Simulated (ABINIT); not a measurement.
Optical-spectrum calculation of Sb (part 1 of 2)

The run: optical-spectrum calculation of Sb (I4/mmm, 1 atom in the cell). Method and program: Kohn-Sham DFT of a periodic cell, LDA, PseudoDojo NC SR LDA v0.4.1 standard, no spin polarisation (ABINIT 10.8.3).

The structure derives from a Materials Project entry.

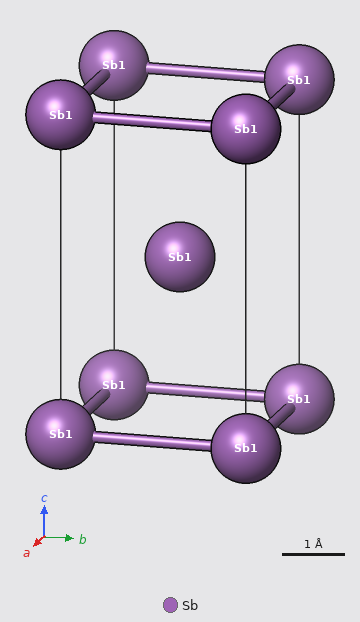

Figure 1. The input geometry (ball-and-stick view of the cell 2 times as large as that of the calculation, set on its symmetry axes, seen slightly off an axis; atoms are numbered from 1 in the order of the input). Near neighbours in the crystal (not all of them lie inside the picture): Sb has 4 Sb at 3.15 Å.

### The input
```
ndtset 3

pp_dirpath "./"
pseudos "Sb.upf"

acell 3*1.0
rprim
    -2.9792291705     2.9792291705     5.1248209020
     2.9792291705    -2.9792291705     5.1248209020
     2.9792291705     2.9792291705    -5.1248209020
ntypat 1
znucl 51
natom 1
typat 1
xred
            0.0            0.0            0.0

ecut 1088.455450 eV

ngkpt 12 12 12
nshiftk 1
shiftk 0.0 0.0 0.0
istwfk *1

ixc 7

occopt 3
tsmear 0.05 eV

nstep 80

iomode 3
prteig 0
prtebands 0

nband1 12
tolvrs1 1.0e-12
prtden1 1
prtwf1 0
kptopt1 1

iscf2 -3
getden2 1
nband2 20
nbdbuf2 4
tolwfr2 1.0e-12
nstep2 120
prtden2 0
kptopt2 1

optdriver3 8
wfk_task3 "wfk_optics_fullbz"
getwfk3 2
nband3 16
kptopt3 1
prtevk3 1
inclvkb3 2
```

### File optic.abi
```
&FILES
 ddkfile_1 = 'runo_DS3_1_EVK.nc',
 ddkfile_2 = 'runo_DS3_2_EVK.nc',
 ddkfile_3 = 'runo_DS3_3_EVK.nc',
 wfkfile = 'runo_DS3_WFK.nc'
/
&PARAMETERS
 broadening = 0.005512,
 domega = 0.002,
 maxomega = 0.8,
 scissor = 0.000000,
 tolerance = 0.002
/
&COMPUTATIONS
 num_lin_comp = 2,
 lin_comp = 11,33,
 num_nonlin_comp = 0
/
```

Run on 1 thread of Intel Xeon @ 2.50GHz (Skylake/Cascade Lake), 189 GiB of memory available, shared host.

Launch command:
```bash
abinit run.abi > log 2>&1
optic optic.abi > optic.log 2>&1
```

### What the program printed
```
.Version 10.8.3 of ABINIT
 DATASET    1 : space group I4/m m m (#139); Bravais tI (body-center tetrag.)
================================================================================
 Values of the parameters that define the memory need for DATASET  1.
     intxc =       0    ionmov =       0      iscf =       7    lmnmax =       6
     lnmax =       6     mgfft =      40  mpssoang =       3    mqgrid =    3001
     natom =       1  nloc_mem =       1    nspden =       1   nspinor =       1
    nsppol =       1      nsym =      16    n1xccc =    2501    ntypat =       1
    occopt =       3   xclevel =       1
       mpw =        2222          nfft =       64000          nkpt =         163
================================================================================
================================================================================

 DATASET    2 : space group I4/m m m (#139); Bravais tI (body-center tetrag.)
================================================================================
 Values of the parameters that define the memory need for DATASET  2.
     intxc =       0    ionmov =       0      iscf =      -3    lmnmax =       6
     lnmax =       6     mgfft =      40  mpssoang =       3    mqgrid =    3001
     natom =       1  nloc_mem =       1    nspden =       1   nspinor =       1
    nsppol =       1      nsym =      16    n1xccc =    2501    ntypat =       1
    occopt =       3   xclevel =       1
       mpw =        2222          nfft =       64000          nkpt =         163
================================================================================
================================================================================

 DATASET    3 : space group I4/m m m (#139); Bravais tI (body-center tetrag.)
================================================================================
 Values of the parameters that define the memory need for DATASET  3.
     intxc =       0    ionmov =       0      iscf =       7    lmnmax =       6
     lnmax =       6     mgfft =      40  mpssoang =       3    mqgrid =    3001
     natom =       1  nloc_mem =       1    nspden =       1   nspinor =       1
    nsppol =       1      nsym =      16    n1xccc =    2501    ntypat =       1
    occopt =       3   xclevel =       1
       mpw =        2222          nfft =       64000          nkpt =         163
================================================================================
================================================================================

--------------------------------------------------------------------------------
------------- Echo of variables that govern the present computation ------------
--------------------------------------------------------------------------------
 -outvars: echo values of preprocessed input variables --------
            acell      1.0000000000E+00  1.0000000000E+00  1.0000000000E+00 Bohr
              amu      1.21753000E+02
             ecut      4.00000000E+01 Hartree
           getden1          0
           getden2          1
           getden3          0
           getwfk1          0
           getwfk2          0
           getwfk3          2
             iscf1          7
             iscf2         -3
             iscf3          7
                       outvar_i_n : Printing only first  50 k-points.
              ixc           7
           jdtset        1    2    3
                       outvar_i_n : Printing only first  50 k-points.
         kptrlatt       12    0    0      0   12    0      0    0   12
          kptrlen      7.15015001E+01
            natom           1
            nband1         12
            nband2         20
            nband3         16
           nbdbuf1          0
           nbdbuf2          4
           nbdbuf3          0
           ndtset           3
            ngfft          40      40      40
             nkpt         163
            nstep1         80
            nstep2        120
            nstep3         80
             nsym          16
           ntypat           1
                       prtocc : prtvol=0, do not print more k-points.
                       prtocc : prtvol=0, do not print more k-points.
                       prtocc : prtvol=0, do not print more k-points.
           occopt           3
        optdriver1          0
        optdriver2          0
        optdriver3          8
           prtden1          1
           prtden2          0
           prtden3          1
        prtebands           0
           prteig           0
           prtevk1          0
           prtevk2          0
           prtevk3          1
            prtwf1          0
            prtwf2          1
            prtwf3          1
            rprim     -2.9792291705E+00  2.9792291705E+00  5.1248209020E+00
                       2.9792291705E+00 -2.9792291705E+00  5.1248209020E+00
                       2.9792291705E+00  2.9792291705E+00 -5.1248209020E+00
          spgroup         139
           tolvrs1     1.00000000E-12
           tolvrs2     0.00000000E+00
           tolvrs3     0.00000000E+00
           tolwfr1     0.00000000E+00
           tolwfr2     1.00000000E-12
           tolwfr3     0.00000000E+00
           tsmear      1.83746611E-03 Hartree
            typat      1
         wfk_task1          0
         wfk_task2          0
         wfk_task3          7
                       outvars : Printing only first  50 k-points.
            znucl       51.00000

================================================================================

 chkinp: Checking input parameters for consistency, jdtset=   1.

 chkinp: Checking input parameters for consistency, jdtset=   2.

 chkinp: Checking input parameters for consistency, jdtset=   3.

================================================================================
== DATASET  1 ==================================================================

--- !DatasetInfo
iteration_state: {dtset: 1, }
dimensions: {natom: 1, nkpt: 163, mband: 12, nsppol: 1, nspinor: 1, nspden: 1, mpw: 2222, }
cutoff_energies: {ecut:  40.0, pawecutdg:  -1.0, }
electrons: {nelect:   1.50000000E+01, charge:   0.00000000E+00, occopt:   3.00000000E+00, tsmear:   1.83746611E-03, }
meta: {optdriver: 0, ionmov: 0, optcell: 0, iscf: 7, paral_kgb: 0, }
...

 Exchange-correlation functional for the present dataset will be:
  LDA: Perdew-Wang 92 LSD fit to Ceperley-Alder data - ixc=7
  J.P.Perdew and Y.Wang, PRB 45, 13244 (1992)

 Real(R)+Recip(G) space primitive vectors, cartesian coordinates (Bohr,Bohr^-1):
 R(1)= -2.9792292  2.9792292  5.1248209  G(1)=  0.0000000  0.1678286  0.0975644
 R(2)=  2.9792292 -2.9792292  5.1248209  G(2)=  0.1678286  0.0000000  0.0975644
 R(3)=  2.9792292  2.9792292 -5.1248209  G(3)=  0.1678286  0.1678286  0.0000000
 Unit cell volume ucvol=  1.8194767E+02 bohr^3
 Angles (23,13,12)=  1.26633590E+02  1.26633590E+02  7.88492627E+01 degrees

 getcut: wavevector=  0.0000  0.0000  0.0000  ngfft=  40  40  40
         ecut(hartree)=     40.000   => boxcut(ratio)=   2.11774

--- Pseudopotential description ------------------------------------------------
- pspini: atom type   1  psp file is ./Sb.upf
  51.00000  15.00000  180309                  znucl, zion, pspdat
12 -1012 2 -1 1416                            pspcod,pspxc,lmax,lloc,mmax
     nproj     2     2     2

   3.98406316E+02                                ecore*ucvol(ha*bohr**3)
--------------------------------------------------------------------------------

================================================================================

--- !BeginCycle
iteration_state: {dtset: 1, }
solver: {iscf: 7, nstep: 80, nline: 4, wfoptalg: 0, }
tolerances: {tolvrs: 1.00E-12, }
...

     iter   Etot(hartree)      deltaE(h)  residm     vres2
 ETOT  1  -90.698604401663    -9.070E+01 2.596E-01 1.124E+00
 ETOT  2  -90.728832589719    -3.023E-02 1.419E-02 1.254E+00
 ETOT  3  -90.728991197055    -1.586E-04 3.667E-03 2.203E-01
 ETOT  4  -90.729021861781    -3.066E-05 2.278E-03 1.123E-03
 ETOT  5  -90.729022081066    -2.193E-07 4.986E-04 1.059E-06
 ETOT  6  -90.729022081443    -3.774E-10 4.630E-04 1.491E-07
 ETOT  7  -90.729022081480    -3.709E-11 3.362E-04 9.238E-10
 ETOT  8  -90.729022081481    -6.963E-13 2.306E-04 2.284E-10
 ETOT  9  -90.729022081481    -7.105E-14 2.739E-04 1.928E-12
 ETOT 10  -90.729022081476     5.016E-12 1.655E-04 6.921E-15

 At SCF step   10       vres2   =  6.92E-15 < tolvrs=  1.00E-12 =>converged.

 Cartesian components of stress tensor (hartree/bohr^3)
  sigma(1 1)=  8.26304949E-05  sigma(3 2)=  0.00000000E+00
  sigma(2 2)=  8.26304949E-05  sigma(3 1)=  0.00000000E+00
  sigma(3 3)=  8.61531698E-05  sigma(2 1)=  0.00000000E+00
```
